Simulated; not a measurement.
# The crystal structure of Ag₃SI

Ag₃SI (space group R3m, No. 160), with a = 6.852 Å and c = 8.246 Å. The picture shows the structure after relaxing cell and atoms with PBEsol.

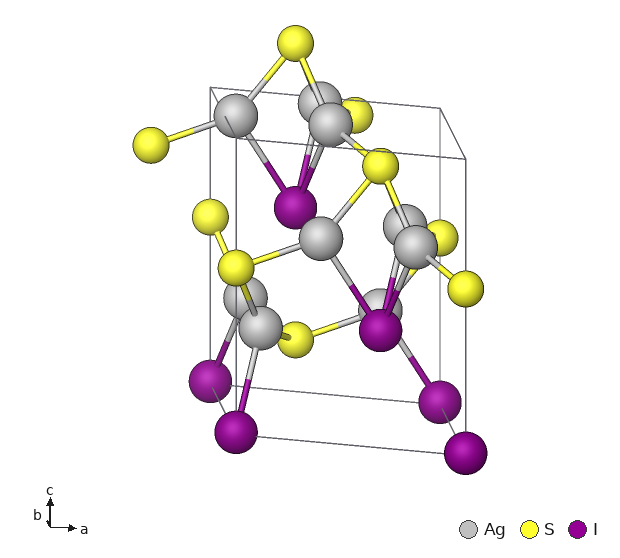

Thin lines mark the conventional cell. Atoms beyond the cell are drawn where they complete the neighbours of those inside.

## Exercises

1. How many I or S atoms surround each Ag, and how far away?
2. And seen from I: to which atoms is it bound?

## Answers

1. Two S and one I, two at 2.45–2.57 Å and one at 3.06 Å.
2. To three Ag.

The run (cell relaxation, PBEsol, Ag3SI, 5 atoms, k-mesh 8×8×8, cutoff 420 eV) took 69 s on 4 threads of Arm Neoverse V2, shared host.
